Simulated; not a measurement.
# The (211) face of bcc K (8-atom slab): surface electronic structure

Wanted: the bands by layer, the work function or ionisation potential, and valence spectra of the (211) face of bcc K (8-atom slab).

Main program and level: unnamed code; DFT, PBEsol, plane-wave PAW, default files, scalar-relativistic.

### 1. Starting point

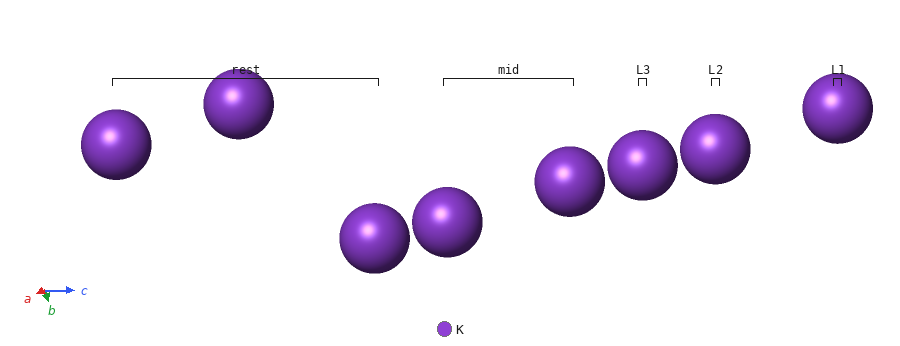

The cell as given, from the side, with the c axis across the page (potassium purple).

The cell holds 8 atoms: 8 K. Cell: a = 8.665 Å, b = 11.683 Å, c = 27.932 Å, α = 90.0°, β = 90.0°, γ = 160.7°. It derives from K. How the cell was made: stoichiometric; both faces alike. Regions: L1, 1 atom (1 K); L2, 1 atom (1 K); L3, 1 atom (1 K); mid, 2 atoms (2 K); rest, 3 atoms (3 K). Vacuum lies along c.

As a file:

```cif
data_structure
_symmetry_space_group_name_H-M 'P 1'
_symmetry_Int_Tables_number 1
_cell_length_a 8.6647
_cell_length_b 11.6835
_cell_length_c 27.9317
_cell_angle_alpha 90.000
_cell_angle_beta 90.000
_cell_angle_gamma 160.714
_cell_volume 933.93
loop_
_atom_site_label
_atom_site_type_symbol
_atom_site_fract_x
_atom_site_fract_y
_atom_site_fract_z
_atom_site_occupancy
K1 K 0.08333 0.08333 0.76729 1
K2 K 0.75000 0.25000 0.69092 1
K3 K 0.41667 0.41667 0.61455 1
K4 K 0.08333 0.58333 0.53818 1
K5 K 0.75000 0.75000 0.46182 1
K6 K 0.41667 0.91667 0.38545 1
K7 K 0.08333 0.08333 0.30908 1
K8 K 0.75000 0.25000 0.23271 1
```

### 2. Relaxing the atoms

Levels and vacuum steps follow bond lengths, so the atoms are relaxed first. 2 atoms are held to stand for the bulk.

input.yaml

```yaml
crystal:
  lattice:
    - [8.6646822648, 0.0, 0.0]
    - [-11.0277774279, 3.8589182422, 0.0]
    - [0.0, 0.0, 27.9316812237]
  atoms:
    - { symbol: K, position: [0.083333333, 0.083333333, 0.767289339] }
    - { symbol: K, position: [0.75, 0.25, 0.690920956] }
    - { symbol: K, position: [0.416666667, 0.416666667, 0.614552574] }
    - { symbol: K, position: [0.083333333, 0.583333333, 0.538184191] }
    - { symbol: K, position: [0.75, 0.75, 0.461815809] }
    - { symbol: K, position: [0.416666667, 0.916666667, 0.385447426] }
    - { symbol: K, position: [0.083333333, 0.083333333, 0.309079044] }
    - { symbol: K, position: [0.75, 0.25, 0.232710661] }
kpoints:
  mp_grid: { grid: [10, 10, 1] }
scf:
  occupations: { method: fermi_dirac, width: 0.05 }
  n_extra_bands: 8
hamiltonian:
  xc: pbesol
  pseudopotentials: { kind: paw }
output:
  forces: true
  write_potential: true
  volumetric_format: []
relax:
  f_tol: 0.03
  max_steps: 45
  constraints: [{ sites: [3, 4] }]
```

The run is started by

```bash
dft run input.yaml --threads 4 --pin off --max-ram 10240MiB --backend cpu --events-out ev --progress --plain --runs-dir out
```

Numbers of over 12 decimals in the logs are rounded to 6 here.

The program printed:

```text
basis.fft_grid_basis auto: the FFT boxes are laid along the combinations [[1, 1, 0], [-2, -1, 0], [0, 0, 1]] of the cell's own vectors, 4.525, 7.389 and 27.932 Å long. The dense box has 32×50×192 points. Along the cell's own vectors, as sized, it would have 60×80×192, 3.00 times as many. basis.fft_grid_basis: typed keeps the cell's own vectors: state it where this run's energies or levels are differenced outside the  [...]
scf.n_extra_bands = 8 over 36 filled bands (N_el = 72.0): the run solves 44 bands
Engine: dft, x86_64-unknown-linux-gnu
Pseudopotentials: kind: paw
Pseudopotential: K, paw, valence charge 9, recommended cutoff 420 eV (normal), K.paw
Functional definition: PBEsol
  exchange = pbesol_x
  correlation = pbesol_c
Crystal: 8 atoms, lattice volume = 933.932 Å³
Basis set: ecut = 420 eV, 18359 PW (Γ), FFT grids on a1+a2, −2a1−a2, a3, exchange–correlation on 64×100×384 points (8 copies of the dense FFT grid, shifted against one another)
Bands: 44, of which v1, the nominal top of the filled ones, is band 36 counted from 1 (35 counted from 0)
Symmetry: 4 space group operations
Space group: P21/m (ITA 11), of the structure as read, at distance tolerance 9.8e-5 Å
k-points: 36 of 100
Non-local potential: K, projectors of the file, l = 0: 3, l = 1: 2, l = 2: 2
PAW form: soft (Blöchl's): semilocal exchange-correlation on the pseudo side does not see the compensation charge
PAW frozen core: K, regenerated for the run's functional, and the local potential with it (the file was generated under x = pbe(κ = 0.804, μ = 0.219515), c = pbe(β = 0.066725))
PAW one-centre angular grid: K, 110 points (default); XC on 64 Gauss nodes
Initial density: superposition of atomic densities (neutral atoms: chi_scale 0, normalization atom), corrected by the library's trained network
Initial wavefunctions: pseudopotential atomic-orbital guess
Functional: x = pbesol(κ = 0.804, μ = 0.123457), c = pbesol(β = 0.046)
SCF iter   1: F=—  HF=-12127.655014 eV  |F-HF|=—  |Δ(HF+E_count)|=         —  Δρ=9.88e-4  dr2=3.90e-2  ethr=1.77e-3  ⟨swp⟩=14.6  Hψ=8496  notcnv=0
preconditioner: auto → LDOS  [metal: Δε(μ)=0.008 eV  Ē_g=1.721 eV  σ=0.050 eV  W_gap=0.04  n_scr=96 (ndim 8)  ℏωp=3.4 eV  f_vac=0.347  D(μ)=7.25/eV (n_scr^D=24)  β→1.0]
SCF iter   2: F=—  HF=-12127.656799 eV  |F-HF|=—  |Δ(HF+E_count)|=   1.79e-3  Δρ=4.65e-4  dr2=3.07e-3  ethr=5.41e-5  ⟨swp⟩=3.7  Hψ=3572  notcnv=0
SCF iter   3: F=—  HF=-12127.656441 eV  |F-HF|=—  |Δ(HF+E_count)|=   3.58e-4  Δρ=2.72e-4  dr2=9.98e-4  ethr=4.26e-6  ⟨swp⟩=2.0  Hψ=2885  notcnv=0
SCF iter   4: F=—  HF=-12127.656215 eV  |F-HF|=—  |Δ(HF+E_count)|=   2.27e-4  Δρ=4.65e-5  dr2=3.65e-5  ethr=1.39e-6  ⟨swp⟩=2.0  Hψ=2603  notcnv=0
iter 5 did not close the SCF: its close was put off for the readings that it lacked (scf_convergence_deferred on its scf_iter line)
SCF iter   5: F=-12127.656215 eV  HF=-12127.656214 eV  |F-HF|=4.45e-7  |Δ(HF+E_count)|=   4.99e-7  Δρ=1.61e-5  dr2=6.86e-6  ethr=5.08e-8  ⟨swp⟩=2.1  Hψ=2673  notcnv=0
SCF iter   6: F=-12127.656215 eV  HF=-12127.656216 eV  |F-HF|=2.59e-7  |Δ(HF+E_count)|=   1.57e-6  Δρ=3.52e-6  dr2=8.80e-7  ethr=9.53e-9  ⟨swp⟩=10.9  Hψ=13007  notcnv=0
SCF 1 converged in 6 iterations: F = -12127.656215 eV  dr2 = 8.80e-7
  greatest PAW one-centre occupation: 0.987 electrons in one spin orbital (limit 2), on the K atom at site 7 (counted from 0), in its partial waves of l = 0
relax step   1: F+E_penalty+E_count = -12127.65621549 eV  Δ(F+E_penalty+E_count) = +0.000e0 eV  max|allowed force component| = 3.901e-2 eV/Å  Δτ_max = 0.0000 Å  (6 SCF iters, dr2 threshold 2.25e-5 eV, accepted)
Initial density: handed on by an earlier stage of this run
Initial wavefunctions: those handed on with the density
iter 1 solved again at ethr=6.82e-7 eV; its pass at ethr=3.10e-3 eV (dr2=4.91e-4 eV) is discarded
SCF iter   1: F=—  HF=-12127.658774 eV  |F-HF|=—  |Δ(HF+E_count)|=         —  Δρ=7.76e-5  dr2=2.71e-4  ethr=6.82e-7  ⟨swp⟩=2.9  Hψ=4523  notcnv=0
preconditioner: auto → LDOS  [metal: Δε(μ)=0.019 eV  Ē_g=1.733 eV  σ=0.050 eV  W_gap=0.10  n_scr=96 (ndim 8)  ℏωp=3.4 eV  f_vac=0.348  D(μ)=7.11/eV (n_scr^D=24)  β→1.0]
SCF iter   2: F=—  HF=-12127.658792 eV  |F-HF|=—  |Δ(HF+E_count)|=   1.82e-5  Δρ=4.70e-5  dr2=2.88e-5  ethr=3.76e-7  ⟨swp⟩=2.0  Hψ=2257  notcnv=0
SCF iter   3: F=—  HF=-12127.658809 eV  |F-HF|=—  |Δ(HF+E_count)|=   1.70e-5  Δρ=3.50e-5  dr2=1.11e-5  ethr=3.99e-8  ⟨swp⟩=2.0  Hψ=2901  notcnv=0
SCF iter   4: F=—  HF=-12127.658805 eV  |F-HF|=—  |Δ(HF+E_count)|=   3.90e-6  Δρ=3.34e-6  dr2=3.16e-7  ethr=1.54e-8  ⟨swp⟩=2.1  Hψ=2603  notcnv=0
SCF iter   5: F=-12127.658805 eV  HF=-12127.658805 eV  |F-HF|=1.43e-8  |Δ(HF+E_count)|=   1.55e-7  Δρ=1.54e-6  dr2=4.25e-8  ethr=1.39e-10  ⟨swp⟩=11.3  Hψ=10174  notcnv=0
SCF 2 converged in 5 iterations: F = -12127.658805 eV  dr2 = 4.25e-8
relax step   2: F+E_penalty+E_count = -12127.65880510 eV  Δ(F+E_penalty+E_count) = -2.590e-3 eV  max|allowed force component| = 3.578e-2 eV/Å  Δτ_max = 0.0250 Å  (5 SCF iters, accepted)
SCF iter   1: F=—  HF=-12127.676228 eV  |F-HF|=—  |Δ(HF+E_count)|=         —  Δρ=6.43e-4  dr2=7.58e-3  ethr=2.97e-4  ⟨swp⟩=7.5  Hψ=5476  notcnv=0
preconditioner: auto → LDOS  [metal: Δε(μ)=0.017 eV  Ē_g=1.746 eV  σ=0.050 eV  W_gap=0.09  n_scr=96 (ndim 8)  ℏωp=3.4 eV  f_vac=0.355  D(μ)=6.81/eV (n_scr^D=24)  β→1.0]
SCF iter   2: F=—  HF=-12127.676880 eV  |F-HF|=—  |Δ(HF+E_count)|=   6.52e-4  Δρ=4.70e-4  dr2=1.96e-3  ethr=1.05e-5  ⟨swp⟩=2.0  Hψ=2972  notcnv=0
SCF iter   3: F=—  HF=-12127.676537 eV  |F-HF|=—  |Δ(HF+E_count)|=   3.43e-4  Δρ=1.49e-4  dr2=3.11e-4  ethr=2.72e-6  ⟨swp⟩=2.0  Hψ=2850  notcnv=0
SCF iter   4: F=—  HF=-12127.676520 eV  |F-HF|=—  |Δ(HF+E_count)|=   1.75e-5  Δρ=3.45e-5  dr2=3.33e-5  ethr=4.32e-7  ⟨swp⟩=2.0  Hψ=2562  notcnv=0
SCF iter   5: F=—  HF=-12127.676552 eV  |F-HF|=—  |Δ(HF+E_count)|=   3.27e-5  Δρ=1.05e-5  dr2=1.98e-6  ethr=4.62e-8  ⟨swp⟩=2.2  Hψ=2633  notcnv=0
SCF iter   6: F=—  HF=-12127.676553 eV  |F-HF|=—  |Δ(HF+E_count)|=   2.88e-7  Δρ=5.14e-6  dr2=3.24e-7  ethr=2.76e-9  ⟨swp⟩=2.2  Hψ=2916  notcnv=0
SCF iter   7: F=-12127.676553 eV  HF=-12127.676553 eV  |F-HF|=1.43e-8  |Δ(HF+E_count)|=   3.88e-8  Δρ=1.28e-6  dr2=3.50e-8  ethr=1.39e-10  ⟨swp⟩=10.7  Hψ=10122  notcnv=0
SCF 3 converged in 7 iterations: F = -12127.676553 eV  dr2 = 3.50e-8
relax step   3: F+E_penalty+E_count = -12127.67655269 eV  Δ(F+E_penalty+E_count) = -1.775e-2 eV  max|allowed force component| = 1.055e-2 eV/Å  Δτ_max = 0.1944 Å  (7 SCF iters, accepted)
[...]
relax step   4: F+E_penalty+E_count = -12127.67871956 eV  Δ(F+E_penalty+E_count) = -2.167e-3 eV  max|allowed force component| = 1.824e-2 eV/Å  Δτ_max = 0.1676 Å  (7 SCF iters, accepted)
SCF iter   1: F=—  HF=-12127.680457 eV  |F-HF|=—  |Δ(HF+E_count)|=         —  Δρ=2.41e-4  dr2=4.45e-3  ethr=4.58e-5  ⟨swp⟩=5.4  Hψ=4758  notcnv=0
preconditioner: auto → LDOS  [metal: Δε(μ)=0.018 eV  Ē_g=1.752 eV  σ=0.050 eV  W_gap=0.09  n_scr=96 (ndim 8)  ℏωp=3.4 eV  f_vac=0.362  D(μ)=6.70/eV (n_scr^D=24)  β→1.0]
SCF iter   2: F=—  HF=-12127.680297 eV  |F-HF|=—  |Δ(HF+E_count)|=   1.60e-4  Δρ=1.67e-4  dr2=4.78e-4  ethr=6.17e-6  ⟨swp⟩=2.0  Hψ=2088  notcnv=0
SCF iter   3: F=—  HF=-12127.680299 eV  |F-HF|=—  |Δ(HF+E_count)|=   2.56e-6  Δρ=1.30e-4  dr2=1.51e-4  ethr=6.63e-7  ⟨swp⟩=2.0  Hψ=2885  notcnv=0
SCF iter   4: F=—  HF=-12127.680241 eV  |F-HF|=—  |Δ(HF+E_count)|=   5.83e-5  Δρ=1.12e-5  dr2=3.99e-6  ethr=2.09e-7  ⟨swp⟩=2.1  Hψ=2455  notcnv=0
SCF iter   5: F=—  HF=-12127.680254 eV  |F-HF|=—  |Δ(HF+E_count)|=   1.33e-5  Δρ=3.95e-6  dr2=2.47e-7  ethr=5.54e-9  ⟨swp⟩=2.2  Hψ=1814  notcnv=0
SCF iter   6: F=-12127.680254 eV  HF=-12127.680254 eV  |F-HF|=5.60e-9  |Δ(HF+E_count)|=   1.40e-8  Δρ=1.09e-6  dr2=2.16e-8  ethr=1.39e-10  ⟨swp⟩=10.8  Hψ=10072  notcnv=0
SCF 5 converged in 6 iterations: F = -12127.680254 eV  dr2 = 2.16e-8
relax step   5: F+E_penalty+E_count = -12127.68025447 eV  Δ(F+E_penalty+E_count) = -1.535e-3 eV  max|allowed force component| = 5.659e-3 eV/Å  Δτ_max = 0.0649 Å  (6 SCF iters, accepted)
NSCF: frozen V_eff on 36 k-points
the band table was solved once a step of the walk had ended and its energy, with any forces and stress, was formed, with the checks that follow a solve (8328 applications of the Hamiltonian). They found nothing against the state; the energy, forces and stress were not computed again (output.eigenvalues in the input reference)
WARN: The output density's exchange-correlation potential varies sharply where the density is thin. Do not read a vacuum level from v_tot or v_xc, or from such a field of the output density. On a cell that repeats whose density bears no net charge and no dipole along the vacuum's axis use v_es (v_loc + v_h of the components); under efield.dipole_correction with no amplitude use v_es + v_field, which holds any externa [...]
SCF converged after 6 iterations
Free energy (F): -12127.680254 eV
Harris-Foulkes:  -12127.680254 eV  (|F-HF|=5.60e-9)
Internal energy: -12127.625126 eV  (E = F + TS)
E sigma→0 (E₀):  -12127.652690 eV
Entropy (-TS):   -0.055128 eV (-6.891 meV/atom)
Fermi energy:    0.310318 eV
--- Per-component energies (eV) ---
  E_band       = -1247.177681
  E_kinetic    = 2015.080014
  E_local      = -16801.675931  (includes V_loc(G=0)·N_el)
  E_nonlocal   = 110.772962
  E_hartree    = 7478.325144
  E_xc         = -1055.222439
  E_vxc        = -1292.626903  (∫ρ·V_xc dr)
  E_paw        = -6094.536607  (= ΣΔE_a)
  E_vpaw       = -235.382679  (= ΣTr[D̂ρ^β])
  E_aug_tail   = -0.000026  (compensation charges beyond the density's cutoff)
  E_ewald      = 2218.768676
  E_core_change = 0.863081  (= ΣΔE_core)
  E_smearing   = -0.055128  (= −TS)
  E_closure    = 0.000000  (closes the sum)
  Σ components = -12127.680254   (vs F -12127.680254, Δ=0.00e0)
--- Forces (eV/Å), atoms counted from 1 ---
  atom   1  K      0.00197874    -0.00323126     0.00234041
  atom   2  K     -0.00004142     0.00006763     0.00152401
  atom   3  K     -0.00133038     0.00217250    -0.00565865
  atom   4  K      0.00636067    -0.01038693     0.03249621
  atom   5  K     -0.00636067     0.01038693    -0.03249621
  atom   6  K      0.00133038    -0.00217250     0.00565865
  atom   7  K      0.00004142    -0.00006763    -0.00152401
  atom   8  K     -0.00197874     0.00323126    -0.00234041
  max |Σ_I F_I| component: 8.67e-19 eV/Å
--- Band table (eV; the first three rows and the last of 36) ---
  k-point 0: bands = [... 32 lower, -1.8233, -1.5128, -1.0037, -0.3238, 0.3998, 0.8310, 1.0307, 1.1014, ... 4 higher]
  k-point 1: bands = [... 32 lower, -1.7070, -1.3989, -0.8936, -0.2211, 0.4857, 0.5374, 0.8156, 1.1750, ... 4 higher]
  k-point 2: bands = [... 32 lower, -1.3655, -1.0645, -0.5705, 0.0782, 0.3247, 0.5715, 0.7817, 1.0186, ... 4 higher]
  k-point 35: bands = [... 32 lower, -1.0594, -1.0594, -0.7652, -0.7652, -0.2830, -0.2830, 0.3398, 0.3398, ... 4 higher]
--- Relaxed structure (5 steps of the walk, 5 accepted, 0 SCFs on fresh bases) ---
  F+E_penalty+E_count = -12127.68025447 eV   max|allowed force component| = 5.659e-3 eV/Å
  atoms:
    - { symbol: K, position: [0.125062, 0.125062, 0.757505] }
    - { symbol: K, position: [0.693885, 0.193885, 0.691316] }
    - { symbol: K, position: [0.440279, 0.440279, 0.610744] }
    - { symbol: K, position: [0.083333, 0.583333, 0.538184191] }
    - { symbol: K, position: [0.750000, 0.750000, 0.461816] }
    - { symbol: K, position: [0.393054, 0.893054, 0.389256] }
    - { symbol: K, position: [0.139448, 0.139448, 0.308684] }
    - { symbol: K, position: [0.708271, 0.208271, 0.242495] }
```

The job ended after 69 s (4 threads of Intel Xeon Platinum 8488C (Sapphire Rapids), shared host; peak memory 2 GiB).

Step by step:

| step | energy less that of the first step (eV) | largest force component (eV/Å) |
| --- | --- | --- |
| 1 | 0.0000 | 0.0390 |
| 2 | -0.0026 | 0.0358 |
| 3 | -0.0203 | 0.0106 |
| 4 | -0.0225 | 0.0182 |
| 5 | -0.0240 | 0.0057 |

The run keeps the 4 symmetry operations that it works with, so distortions that break them were not tested.

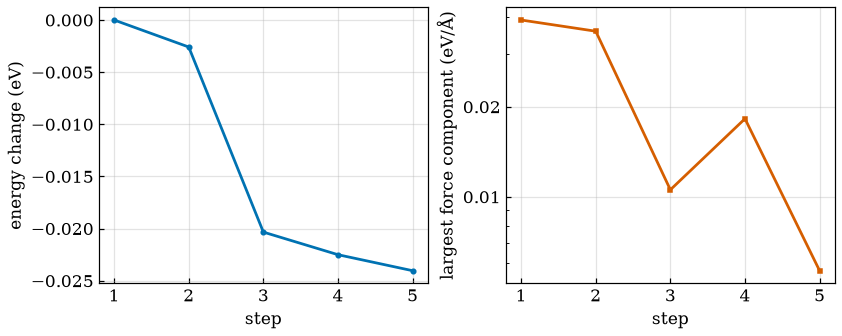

Energy and largest force along the relaxation.

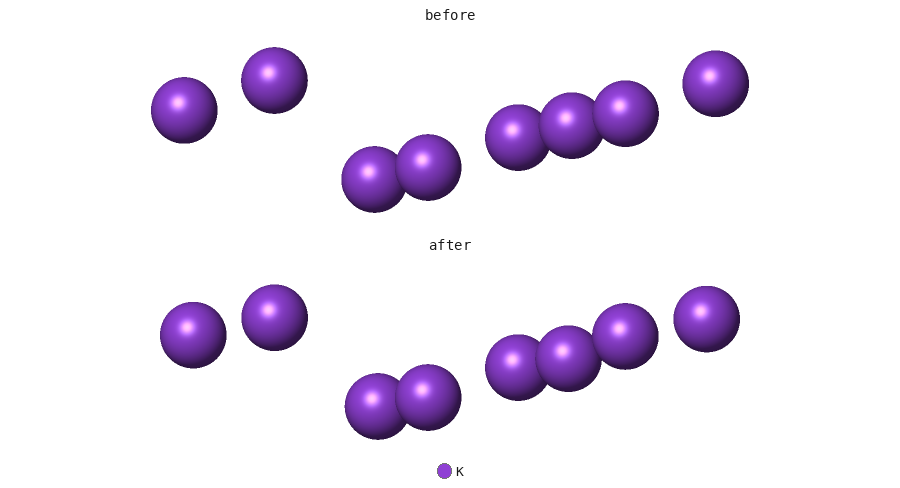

The structure before and after the relaxation, drawn at the same scale.

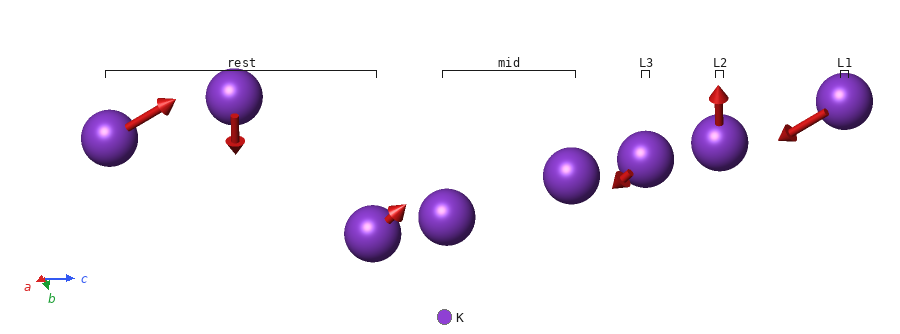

Displacements in the relaxation, exaggerated; the longest in the cell stands for 0.33 Å.

The atoms that moved most (Å):

| atom | dx | dy | dz | length |
| --- | --- | --- | --- | --- |
| K1 | -0.099 | 0.161 | -0.273 | 0.332 |
| K8 | 0.099 | -0.161 | 0.273 | 0.332 |
| K7 | -0.133 | 0.217 | -0.011 | 0.254 |
| K2 | 0.133 | -0.217 | 0.011 | 0.254 |
| K6 | 0.056 | -0.091 | 0.106 | 0.151 |
| K3 | -0.056 | 0.091 | -0.106 | 0.151 |

The relaxed structure:

```cif
data_structure
_symmetry_space_group_name_H-M 'P 1'
_symmetry_Int_Tables_number 1
_cell_length_a 8.6647
_cell_length_b 11.6835
_cell_length_c 27.9317
_cell_angle_alpha 90.000
_cell_angle_beta 90.000
_cell_angle_gamma 160.714
_cell_volume 933.93
loop_
_atom_site_label
_atom_site_type_symbol
_atom_site_fract_x
_atom_site_fract_y
_atom_site_fract_z
_atom_site_occupancy
K1 K 0.12506 0.12506 0.75751 1
K2 K 0.69389 0.19389 0.69132 1
K3 K 0.44028 0.44028 0.61074 1
K4 K 0.08333 0.58333 0.53818 1
K5 K 0.75000 0.75000 0.46182 1
K6 K 0.39305 0.89305 0.38926 1
K7 K 0.13945 0.13945 0.30868 1
K8 K 0.70827 0.20827 0.24249 1
```

This step gave:

- free energy: -12127.6803 eV
- energy at zero smearing: -12127.6527 eV
- smearing term TS: 0.05513 eV
- Fermi energy: 0.3103 eV
- symmetry operations: 4
- work function, upper face: 2.25 eV
- work function, lower face: 2.25 eV

The relaxation ends 3.0 meV an atom lower, with a largest force component of 0.0057 eV/Å on the free atoms.

[end of part 1 of 3]

[Logs are printed without paths, hosts, clocks, repeated set-up lines and the standing remarks that a program may print on its own settings, such as how far it seeks lower states.]

[Hosts, paths, dates, database ids (printed as entryN), source tags and the programs' standing remarks are cut or masked in the printed files.]

[Maps of the electrostatic potential energy from the program leave out the sawtooth potential of an applied field or a dipole correction, so their vacuum need not be flat; work functions include it.]
